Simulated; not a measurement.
# The substitutional impurity Br_O in SrO (Fm-3m) at charge 0

Aim: the structure, spin and electronic states of Br_O in SrO (Fm-3m) with charge 0. The model is a cell of 54 host atoms with 1 O taken out and 1 Br put in.

Method: plane-wave PAW DFT, r2SCAN; relaxation and single points of a defect supercell.

## (1) The starting structure

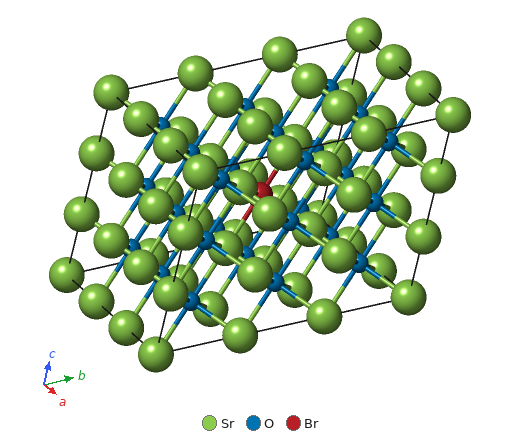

The starting structure, seen from a free direction (strontium green, oxygen blue, bromine red). Bonds to atoms that aren't drawn are left out. Some periodic images of atoms are drawn too.

The cell holds 54 atoms: 27 Sr, 26 O and 1 Br. Cell: a = 10.947 Å, b = 10.947 Å, c = 10.947 Å, α = 60.0°, β = 60.0°, γ = 60.0°. It derives from SrO (space group Fm-3m). Nearest the centre at fractional (0.667, 0.667, 0.333): Br52 at 0.00 Å, Sr27 at 2.58 Å, Sr33 at 2.58 Å, Sr31 at 2.58 Å, Sr43 at 2.58 Å, Sr45 at 2.58 Å, Sr49 at 2.58 Å, O46 at 3.65 Å.

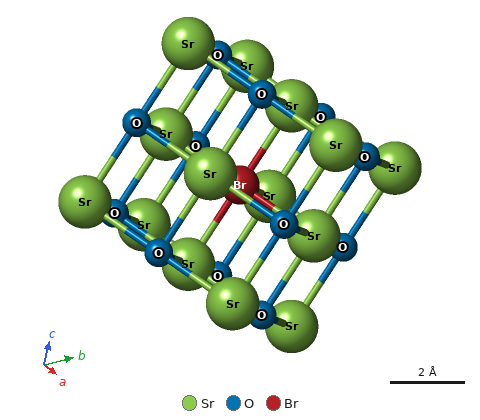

The atoms within 5 Å of the centre.

Coordinates:

```xyz
54
Lattice="0.0000 7.7404 7.7404 7.7404 0.0000 7.7404 7.7404 7.7404 0.0000" Properties=species:S:1:pos:R:3 pbc="T T T"
Sr    2.5801    2.5801    2.5801
O     0.0000    0.0000    0.0000
Sr    5.1603    5.1603    2.5801
O     2.5801    2.5801    0.0000
Sr    7.7404    7.7404    2.5801
O     5.1603    5.1603    0.0000
Sr    5.1603    2.5801    5.1603
O     2.5801    0.0000    2.5801
Sr    7.7404    5.1603    5.1603
O     5.1603    2.5801    2.5801
Sr   10.3205    7.7404    5.1603
O     7.7404    5.1603    2.5801
Sr    7.7404    2.5801    7.7404
O     5.1603    0.0000    5.1603
Sr   10.3205    5.1603    7.7404
O     7.7404    2.5801    5.1603
Sr   12.9007    7.7404    7.7404
O    10.3205    5.1603    5.1603
Sr    2.5801    5.1603    5.1603
O     0.0000    2.5801    2.5801
Sr    5.1603    7.7404    5.1603
O     2.5801    5.1603    2.5801
Sr    7.7404   10.3205    5.1603
O     5.1603    7.7404    2.5801
Sr    5.1603    5.1603    7.7404
O     2.5801    2.5801    5.1603
Sr    7.7404    7.7404    7.7404
O     5.1603    5.1603    5.1603
Sr   10.3205   10.3205    7.7404
O     7.7404    7.7404    5.1603
Sr    7.7404    5.1603   10.3205
O     5.1603    2.5801    7.7404
Sr   10.3205    7.7404   10.3205
O     7.7404    5.1603    7.7404
Sr   12.9007   10.3205   10.3205
O    10.3205    7.7404    7.7404
Sr    2.5801    7.7404    7.7404
O     0.0000    5.1603    5.1603
Sr    5.1603   10.3205    7.7404
O     2.5801    7.7404    5.1603
Sr    7.7404   12.9007    7.7404
O     5.1603   10.3205    5.1603
Sr    5.1603    7.7404   10.3205
O     2.5801    5.1603    7.7404
Sr    7.7404   10.3205   10.3205
O     5.1603    7.7404    7.7404
Sr   10.3205   12.9007   10.3205
O     7.7404   10.3205    7.7404
Sr    7.7404    7.7404   12.9007
O     5.1603    5.1603   10.3205
Sr   10.3205   10.3205   12.9007
Br    7.7404    7.7404   10.3205
Sr   12.9007   12.9007   12.9007
O    10.3205   10.3205   10.3205
```

The host's dielectric constants go in as inputs: 3.86 for the electrons alone, 21.43 with the ions, computed on the host (DFPT, PBEsol, on the r2SCAN cell), and a cell off the functional's own equilibrium shifts the ionic part.

The cell's shortest repeat is 10.9 Å.

Spin is on, and the cell's moment is fixed at 1 μB.

## (2) Relaxation, r2SCAN

Each atom starts 0.05 Å or so off its site in a random direction: a symmetric start keeps its symmetry, and would miss off-centre moves and Jahn–Teller distortions. Forces are taken at one point at (¼, ¼, ¼). The electron count is odd, so at least one spin is unpaired; this run locks the moment at 1 μB.

Contents of q0_M1.relax/input.yaml:

```yaml
crystal:
  lattice:
    - [0.0, 2.58013597, 2.58013597]
    - [2.58013597, 0.0, 2.58013597]
    - [2.58013597, 2.58013597, 0.0]
  atoms:
    - { symbol: Sr, position: [0.5, 0.5, 0.5] }
    - { symbol: O, position: [0.0, 0.0, 0.0] }
  supercell: [3, 3, 3]
  defects: [{ substitution: { at: 51, symbol: Br } }]
basis:
  ecutwfc: 500
  xc_grid: 2
hamiltonian:
  xc: r2scan
  pseudopotentials: { kind: paw, paw: { folder: soft_1 } }
kpoints:
  mp_grid: { grid: [1, 1, 1], shift: [0.25, 0.25, 0.25] }
magnetization:
  spin_polarized: true
  initial_magnetization: 1
  spin_locking: { lock_magnetization: hard }
scf:
  occupations: { method: fixed }
  max_iter: 80
output:
  forces: true
  charged_corrections: { epsilon: 3.86, static_epsilon: 21.43 }
relax:
  f_tol: 0.02
  max_steps: 80
  random_displacement: { amplitude: 0.05, seed: 1015 }
checkpoint:
  write: "../q0_M1.relax.run"
  compress: false
  write_wavefunctions: true
  write_every: 100000
```

Run with:

```
$ dft run input.yaml --threads 4 --pin off --max-ram 15073MiB --backend cpu --events-out ev --progress --plain --runs-dir out
```

Numbers of over 12 decimals in the logs are rounded to 6 here.

What it wrote:

```text
[... repeated set-up lines and file paths are left out, and long positions are rounded to six places ...]
Warning: This run holds its total moment fixed (magnetization.spin_locking.lock_magnetization: hard) and mixes its density by anderson or broyden (scf.mixing.algorithm, typed or taken by auto). [...]
Engine: dft, aarch64-unknown-linux-gnu
Pseudopotentials: kind: paw
Pseudopotential: Sr, paw, valence charge 10, recommended cutoff 500 eV (meta_gga), soft_1/Sr.paw
Pseudopotential: O, paw, valence charge 6, recommended cutoff 500 eV (meta_gga), soft_1/O.paw
Pseudopotential: Br, paw, valence charge 7, recommended cutoff 500 eV (meta_gga), soft_1/Br.paw
Functional definition: r2SCAN
  parameter k0 = 0.174
  parameter k1 = 0.065
  parameter a1 = 4.9479
  exchange = r2scan_x(k0 = k0, k1 = k1, a1 = a1)
  correlation = r2scan_c
Crystal: 54 atoms, lattice volume = 927.516 Å³
Basis set: ecut = 500 eV, 23505 PW (Γ), exchange–correlation on 160×160×160 points (8 copies of the dense FFT grid, shifted against one another)
Bands: 271, of which v1, the nominal top of the filled ones, is band 217 counted from 1 (216 counted from 0)
Symmetry: 1 space group operations
k-points: 1
Non-local potential: Sr, projectors of the file, l = 0: 3, l = 1: 2, l = 2: 2
Non-local potential: O, projectors of the file, l = 0: 2, l = 1: 2, l = 2: 1
Non-local potential: Br, projectors of the file, l = 0: 2, l = 1: 2, l = 2: 2
PAW form: soft (Blöchl's): semilocal exchange-correlation on the pseudo side does not see the compensation charge
PAW frozen core: Sr, regenerated for the run's functional (the file was generated under x = pbe(κ = 0.804, μ = 0.219515), c = pbe(β = 0.066725))
PAW frozen core: O, regenerated for the run's functional (the file was generated under x = pbe(κ = 0.804, μ = 0.219515), c = pbe(β = 0.066725))
PAW frozen core: Br, regenerated for the run's functional (the file was generated under x = pbe(κ = 0.804, μ = 0.219515), c = pbe(β = 0.066725))
PAW one-centre angular grid: Sr, 302 points (default); XC on 160 Gauss nodes
PAW one-centre angular grid: O, 302 points (default); XC on 160 Gauss nodes
PAW one-centre angular grid: Br, 302 points (default); XC on 160 Gauss nodes
Initial density: superposition of atomic densities (chi_scale 0.1, normalization cell, long waves kept (reshape's long-wave potential 0.07 eV rms))
Starting moments: Σ|m| = 1 μB on 54 of 54 sites
Initial wavefunctions: pseudopotential atomic-orbital guess
Functional: x = r2scan, c = r2scan; τ floored in thin density (d = 2e-4 eV/Å³)
SCF iter   1: F=—  HF=-113649.744942 eV  |F-HF|=—  |Δ(HF+E_count)|=         —  Δρ=3.76e-2 (↑3.76e-2 ↓3.70e-2)  dr2=4.10e1  dr2_τ=4.86e-1  dr2_m=1.58e-2  M=1.000 μB ∫|m|=1.013 μB  β_m=1.20  ethr=3.10e-3  ⟨swp⟩=12.5  Hψ=2695  notcnv=0  defer=104
preconditioner: auto → Resta (q_TF=auto, 2.403 Å⁻¹)  ε∞=3.2  [insulator: Δε(μ)=0.035 eV  Ē_g=16.101 eV  n_scr=228 (ndim 8)  ℏωp=23.7 eV  f_vac=0.000  ε∞_Penn≈3.2]
spin=Collinear: Resta preconditioning applied to the charge; magnetization (m = ρ↑ − ρ↓) channel mixes plain (no charge-response kernel on spin).
SCF iter   2: F=—  HF=-113647.377176 eV  |F-HF|=—  |Δ(HF+E_count)|=    2.37e0  Δρ=1.59e-2 (↑1.59e-2 ↓1.58e-2)  dr2=9.62e0  dr2_τ=1.71e-1  dr2_m=1.08e-3  M=1.000 μB ∫|m|=1.092 μB  β_m=1.20  ethr=3.10e-3  ⟨swp⟩=4.5  Hψ=1134  notcnv=0  defer=104  κ⁻¹=1.0e0(r=1)
SCF iter   3: F=—  HF=-113647.703780 eV  |F-HF|=—  |Δ(HF+E_count)|=   3.27e-1  Δρ=1.01e-2 (↑1.01e-2 ↓1.01e-2)  dr2=4.56e0  dr2_τ=3.57e-2  dr2_m=7.90e-5  M=1.000 μB ∫|m|=1.103 μB  β_m=1.20  ethr=2.22e-3  ⟨swp⟩=3.5  Hψ=533  notcnv=0  defer=104  κ⁻¹=3.6e-2(r=2)
SCF iter   4: F=—  HF=-113648.857091 eV  |F-HF|=—  |Δ(HF+E_count)|=    1.15e0  Δρ=3.46e-3 (↑3.37e-3 ↓3.46e-3)  dr2=4.72e-1  dr2_τ=4.52e-3  dr2_m=1.61e-4  M=1.000 μB ∫|m|=1.097 μB  β_m=1.20  ethr=1.05e-3  ⟨swp⟩=6.0  Hψ=1112  notcnv=0  defer=105  κ⁻¹=7.6e-3(r=3)
SCF iter   5: F=—  HF=-113648.936916 eV  |F-HF|=—  |Δ(HF+E_count)|=   7.98e-2  Δρ=1.97e-3 (↑1.97e-3 ↓1.95e-3)  dr2=1.03e-1  dr2_τ=1.52e-3  dr2_m=3.69e-5  M=1.000 μB ∫|m|=1.098 μB  β_m=1.20  ethr=1.09e-4  ⟨swp⟩=3.5  Hψ=876  notcnv=0  defer=105  κ⁻¹=8.0e-4(r=4)
SCF iter   6: F=—  HF=-113648.968601 eV  |F-HF|=—  |Δ(HF+E_count)|=   3.17e-2  Δρ=4.81e-4 (↑4.55e-4 ↓4.81e-4)  dr2=5.11e-3  dr2_τ=1.33e-4  dr2_m=8.93e-5  M=1.000 μB ∫|m|=1.114 μB  β_m=1.20  ethr=2.38e-5  ⟨swp⟩=5.5  Hψ=840  notcnv=0  defer=105  κ⁻¹=9.7e-5(r=5)
SCF iter   7: F=—  HF=-113648.972835 eV  |F-HF|=—  |Δ(HF+E_count)|=   4.23e-3  Δρ=2.25e-4 (↑2.25e-4 ↓2.18e-4)  dr2=1.21e-3  dr2_τ=3.14e-5  dr2_m=6.48e-6  M=1.000 μB ∫|m|=1.106 μB  β_m=1.20  ethr=1.18e-6  ⟨swp⟩=2.0  Hψ=836  notcnv=0  defer=105  κ⁻¹=2.5e-5(r=6)
SCF iter   8: F=—  HF=-113648.973351 eV  |F-HF|=—  |Δ(HF+E_count)|=   5.16e-4  Δρ=1.19e-4 (↑1.12e-4 ↓1.19e-4)  dr2=2.89e-4  dr2_τ=8.16e-6  dr2_m=2.11e-6  M=1.000 μB ∫|m|=1.103 μB  β_m=1.20  ethr=2.80e-7  ⟨swp⟩=3.0  Hψ=747  notcnv=0  defer=105  κ⁻¹=7.6e-6(r=7)
SCF iter   9: F=—  HF=-113648.973517 eV  |F-HF|=—  |Δ(HF+E_count)|=   1.66e-4  Δρ=4.45e-5 (↑4.12e-5 ↓4.45e-5)  dr2=4.62e-5  dr2_τ=1.02e-6  dr2_m=8.26e-7  M=1.000 μB ∫|m|=1.104 μB  β_m=1.20  ethr=6.66e-8  ⟨swp⟩=3.0  Hψ=824  notcnv=0  defer=105  κ⁻¹=1.1e-6(r=8)
SCF iter  10: F=—  HF=-113648.973540 eV  |F-HF|=—  |Δ(HF+E_count)|=   2.34e-5  Δρ=2.19e-5 (↑2.05e-5 ↓2.19e-5)  dr2=8.98e-6  dr2_τ=2.63e-7  dr2_m=3.76e-7  M=1.000 μB ∫|m|=1.105 μB  β_m=1.20  ethr=2.31e-9  ⟨swp⟩=7.0  Hψ=1881  notcnv=0  κ⁻¹=2.2e-6(r=8)
SCF iter  11: F=—  HF=-113648.973545 eV  |F-HF|=—  |Δ(HF+E_count)|=   4.72e-6  Δρ=1.45e-5 (↑1.45e-5 ↓1.21e-5)  dr2=5.01e-6  dr2_τ=8.55e-8  dr2_m=6.54e-8  M=1.000 μB ∫|m|=1.105 μB  β_m=1.20  ethr=2.07e-9  ⟨swp⟩=6.0  Hψ=1718  notcnv=0  κ⁻¹=3.2e-7(r=8)
SCF iter  12: F=-113648.973546 eV  HF=-113648.973546 eV  |F-HF|=1.52e-7  |Δ(HF+E_count)|=   1.09e-6  Δρ=9.02e-6 (↑8.54e-6 ↓9.02e-6)  dr2=2.00e-6  dr2_τ=4.07e-8  dr2_m=3.56e-8  M=1.000 μB ∫|m|=1.104 μB  ethr=1.16e-9  ⟨swp⟩=5.5  Hψ=1503  notcnv=0
SCF 1 converged in 12 iterations: F = -113648.973546 eV  dr2 = 2.00e-6
  greatest PAW one-centre occupation: 0.989 electrons in one spin orbital (limit 2), on the Sr atom at site 48 (counted from 0), in its partial waves of l = 0
relax step   1: F+E_penalty+E_count = -113648.97354640 eV  Δ(F+E_penalty+E_count) = +0.000e0 eV  max|allowed force component| = 4.612e0 eV/Å  Δτ_max = 0.0000 Å  (12 SCF iters, dr2 threshold 1.00e-5 eV, accepted)
[... the SCF cycles and remarks between the steps are left out from here to the last step ...]
[...]
SCF iter   2: F=—  HF=-113652.391429 eV  |F-HF|=—  |Δ(HF+E_count)|=   1.92e-3  Δρ=1.91e-4 (↑1.91e-4 ↓1.46e-4)  dr2=1.48e-3  dr2_τ=9.43e-6  dr2_m=1.16e-5  M=1.000 μB ∫|m|=1.150 μB  β_m=1.20  ethr=5.65e-7  ⟨swp⟩=2.0  Hψ=962  notcnv=0  defer=105  κ⁻¹=1.0e0(r=1)
SCF iter   3: F=—  HF=-113652.391305 eV  |F-HF|=—  |Δ(HF+E_count)|=   1.24e-4  Δρ=1.31e-4 (↑1.31e-4 ↓1.17e-4)  dr2=8.68e-4  dr2_τ=3.55e-6  dr2_m=7.65e-7  M=1.000 μB ∫|m|=1.150 μB  β_m=1.20  ethr=3.41e-7  ⟨swp⟩=2.5  Hψ=719  notcnv=0  defer=103  κ⁻¹=3.0e-2(r=2)
SCF iter   4: F=—  HF=-113652.391192 eV  |F-HF|=—  |Δ(HF+E_count)|=   1.12e-4  Δρ=6.31e-5 (↑3.98e-5 ↓6.31e-5)  dr2=1.12e-4  dr2_τ=1.12e-6  dr2_m=3.73e-6  M=1.000 μB ∫|m|=1.151 μB  β_m=1.20  ethr=2.00e-7  ⟨swp⟩=2.5  Hψ=790  notcnv=0  defer=104  κ⁻¹=5.4e-3(r=3)
SCF iter   5: F=—  HF=-113652.391265 eV  |F-HF|=—  |Δ(HF+E_count)|=   7.29e-5  Δρ=2.09e-5 (↑1.85e-5 ↓2.09e-5)  dr2=1.52e-5  dr2_τ=1.61e-7  dr2_m=2.02e-7  M=1.000 μB ∫|m|=1.151 μB  β_m=1.20  ethr=2.58e-8  ⟨swp⟩=2.0  Hψ=855  notcnv=0  defer=93  κ⁻¹=1.1e-3(r=4)
SCF iter   6: F=—  HF=-113652.393017 eV  |F-HF|=—  |Δ(HF+E_count)|=   1.75e-3  Δρ=1.06e-5 (↑1.06e-5 ↓9.74e-6)  dr2=3.77e-6  dr2_τ=3.35e-8  dr2_m=8.61e-8  M=1.000 μB ∫|m|=1.151 μB  β_m=1.20  ethr=3.52e-9  ⟨swp⟩=2.5  Hψ=810  notcnv=0  defer=93  κ⁻¹=4.9e-4(r=5)
SCF iter   7: F=—  HF=-113652.393017 eV  |F-HF|=—  |Δ(HF+E_count)|=   2.53e-7  Δρ=5.41e-6 (↑5.41e-6 ↓4.57e-6)  dr2=7.67e-7  dr2_τ=7.09e-9  dr2_m=5.85e-8  M=1.000 μB ∫|m|=1.151 μB  β_m=1.20  ethr=8.70e-10  ⟨swp⟩=2.0  Hψ=767  notcnv=0  defer=93  κ⁻¹=1.2e-4(r=6)
SCF iter   8: F=—  HF=-113652.393018 eV  |F-HF|=—  |Δ(HF+E_count)|=   3.63e-7  Δρ=2.68e-6 (↑2.49e-6 ↓2.68e-6)  dr2=1.19e-7  dr2_τ=3.16e-9  dr2_m=3.90e-9  M=1.000 μB ∫|m|=1.151 μB  β_m=1.20  ethr=1.77e-10  ⟨swp⟩=2.5  Hψ=883  notcnv=0  defer=93  κ⁻¹=2.3e-5(r=7)
SCF iter   9: F=—  HF=-113652.393018 eV  |F-HF|=—  |Δ(HF+E_count)|=   6.04e-9  Δρ=1.84e-6 (↑1.84e-6 ↓1.71e-6)  dr2=4.95e-8  dr2_τ=1.42e-9  dr2_m=6.85e-10  M=1.000 μB ∫|m|=1.151 μB  β_m=1.20  ethr=2.31e-11  ⟨swp⟩=4.0  Hψ=1726  notcnv=0  κ⁻¹=3.5e-6(r=8)
SCF iter  10: F=-113652.393018 eV  HF=-113652.393018 eV  |F-HF|=4.95e-10  |Δ(HF+E_count)|=   2.19e-8  Δρ=5.36e-7 (↑4.87e-7 ↓5.36e-7)  dr2=5.10e-9  dr2_τ=1.57e-10  dr2_m=1.68e-10  M=1.000 μB ∫|m|=1.151 μB  ethr=1.14e-11  ⟨swp⟩=3.5  Hψ=1415  notcnv=0
SCF 19 converged in 10 iterations: F = -113652.393018 eV  dr2 = 5.10e-9
relax step  19: F+E_penalty+E_count = -113652.39301776 eV  Δ(F+E_penalty+E_count) = -2.518e-4 eV  max|allowed force component| = 1.449e-2 eV/Å  Δτ_max = 0.0047 Å  (10 SCF iters, accepted)
NSCF: frozen V_eff on 1 k-points
the band table was solved once a step of the walk had ended and its energy, with any forces and stress, was formed, with the checks that follow a solve (2905 applications of the Hamiltonian). They found nothing against the state; [...]
iter 1 solved again at ethr=1.20e-12 eV; its pass at ethr=3.10e-3 eV (dr2=5.20e-9 eV) is discarded
SCF iter   1: F=—  HF=-113652.393018 eV  |F-HF|=—  |Δ(HF+E_count)|=         —  Δρ=5.34e-7 (↑4.86e-7 ↓5.34e-7)  dr2=5.10e-9  dr2_τ=1.55e-10  dr2_m=1.65e-10  M=1.000 μB ∫|m|=1.151 μB  β_m=1.20  ethr=1.20e-12  ⟨swp⟩=2.0  Hψ=1920  notcnv=0
SCF iter   2: F=-113652.393018 eV  HF=-113652.393018 eV  |F-HF|=1.86e-9  |Δ(HF+E_count)|=  7.71e-10  Δρ=3.69e-7 (↑3.69e-7 ↓3.58e-7)  dr2=3.01e-9  dr2_τ=6.77e-11  dr2_m=1.28e-11  M=1.000 μB ∫|m|=1.151 μB  ethr=1.18e-12  ⟨swp⟩=2.0  Hψ=983  notcnv=0
SCF 20 converged in 2 iterations: F = -113652.393018 eV  dr2 = 3.01e-9
NSCF: frozen V_eff on 1 k-points
the band table was solved once a step of the walk had ended and its energy, with any forces and stress, was formed, with the checks that follow a solve (1931 applications of the Hamiltonian). They found nothing against the state; [...]
SCF converged after 2 iterations
Stability not checked: this state was not tested for a lower state beside it, because the mixer in use, unlike msr1, does not test its closes by its own steps (another_mixer; see scf.mixing.algorithm and scf.lower_state_search)
Magnetization: 1.0000 μB (217.0000 up, 216.0000 down)
Absolute magnetization: 1.1439 μB (∫|ρ↑−ρ↓|, with the PAW one-centre terms)
Spin contamination: 0.0004 ħ² per cell (⟨S²⟩ above its minimum at these occupations)
Per-site moments (μB) at R_I (Å): [(0.00973273, 1.059525), (-0.00123106, 0.981141), (0.00971575, 1.060166), [... 51 left out ...]
Free energy (F): -113652.393018 eV
Harris-Foulkes:  -113652.393018 eV  (|F-HF|=1.86e-9)
Internal energy: -113652.393018 eV  (E = F + TS)
E sigma→0 (E₀):  -113652.393018 eV
Fermi energy:    11.800747 (↑ 11.800747, ↓ 7.648941) eV
--- Per-component energies (eV) ---
  E_band       = -1837.279949
  E_kinetic    = 10937.553685
  E_local      = -23753.504621  (includes V_loc(G=0)·N_el)
  E_nonlocal   = 7673.971442
  E_hartree    = 6344.981259
  E_xc         = -6548.220460
  E_vxc        = -7472.732695  (∫ρ·V_xc dr)
  E_paw        = -79832.707932  (= ΣΔE_a)
  E_vpaw       = -2337.753335  (= ΣTr[D̂ρ^β])
  E_aug_tail   = 0.007231  (compensation charges beyond the density's cutoff)
  E_vtau       = 425.215795  (kinetic-family band-sum trace: ∫τ·v_τ [+ j·A + Jᵃ·Aᵃ] dr)
  E_ewald      = -28469.541982
  E_core_change = -4.931640  (= ΣΔE_core)
  E_smearing   = -0.000000  (= −TS)
  E_closure    = 0.000000  (closes the sum)
  Σ components = -113652.393018   (vs F -113652.393018, Δ=0.00e0)
--- Forces (eV/Å), atoms counted from 1 ---
  atom   1  Sr    -0.01444421     0.00687764     0.00006190
  atom   2  O      0.00664441    -0.00736479    -0.00114418
  [... 24 atoms left out ...]
  atom  27  Sr    -0.00478899     0.00196227     0.00198523
  [... 3 atoms left out ...]
  atom  31  Sr     0.00562920    -0.00227833    -0.00830413
  [... 1 atom left out ...]
  atom  33  Sr     0.00313386    -0.00698525     0.00411844
  [... 2 atoms left out ...]
  atom  36  O      0.00505930     0.00227820    -0.00838462
  [... 6 atoms left out ...]
  atom  43  Sr    -0.00170287    -0.00631120     0.00741143
  [... 1 atom left out ...]
  atom  45  Sr     0.00175827     0.00435939    -0.00209108
  [... 2 atoms left out ...]
  atom  48  O     -0.00066085    -0.00654943     0.00806555
  atom  49  Sr    -0.00406059     0.00912602    -0.00151298
  [... 2 atoms left out ...]
  atom  52  Br    -0.00136559    -0.00045900     0.00094764
  [... 1 atom left out ...]
  atom  54  O      0.00250967    -0.00611197    -0.00269510
  max |Σ_I F_I| component: 4.46e-3 eV/Å
--- Band table (eV) ---
  k-point 0 ↑: bands = ["-25.7076", "-25.6757", "-25.6699", "-25.6660", [... 263 left out ...] "15.7009", "15.7212", "15.8559", "16.0733"]
  k-point 0 ↓: bands = ["-25.6953", "-25.6632", "-25.6574", "-25.6535", [... 263 left out ...] "15.7369", "15.7480", "15.8850", "16.1027"]
--- Relaxed structure (19 steps of the walk, 16 accepted, 0 SCFs on fresh bases) ---
  F+E_penalty+E_count = -113652.39301776 eV   max|allowed force component| = 1.449e-2 eV/Å
  atoms:
    - { symbol: Sr, position: [0.165289, 0.167757, 0.167889] }
    - { symbol: O, position: [0.003964, 0.002982, -0.003553] }
    [... 24 atoms left out ...]
    - { symbol: Sr, position: [0.482585, 0.484688, 0.516700] }
    [... 3 atoms left out ...]
    - { symbol: Sr, position: [0.483775, 0.850669, 0.149556] }
    [... 1 atom left out ...]
    - { symbol: Sr, position: [0.482958, 0.849667, 0.516977] }
    [... 2 atoms left out ...]
    - { symbol: O, position: [0.333234, 0.667298, 0.666250] }
    [... 6 atoms left out ...]
    - { symbol: Sr, position: [0.849560, 0.483509, 0.150864] }
    [... 1 atom left out ...]
    - { symbol: Sr, position: [0.849793, 0.483879, 0.515853] }
    [... 2 atoms left out ...]
    - { symbol: O, position: [0.666211, 0.333065, 0.667454] }
    - { symbol: Sr, position: [0.848709, 0.850960, 0.149819] }
    [... 2 atoms left out ...]
    - { symbol: Br, position: [0.666217, 0.667238, 0.333278] }
    [... 1 atom left out ...]
    - { symbol: O, position: [0.667034, 0.667154, 0.666371] }
```

Run time: 13 min. Hardware: 4 threads of Arm Neoverse V2, shared host; peak memory 3.8 GiB.

[end of part 1 of 2]

[Logs are printed without paths, hosts, clocks, repeated set-up lines and the standing remarks that a program may print on its own settings, such as how far it seeks lower states.]

[Hosts, paths, dates, database ids (printed as entryN), source tags and the programs' standing remarks are cut or masked in the printed files.]

[A defect's name tells the site on which it was built; relaxed atoms can leave that site.]

[For some hosts the program warned that the k-mesh of the response run may be too coarse for force constants and the static dielectric constant; such warnings are not shown here.]
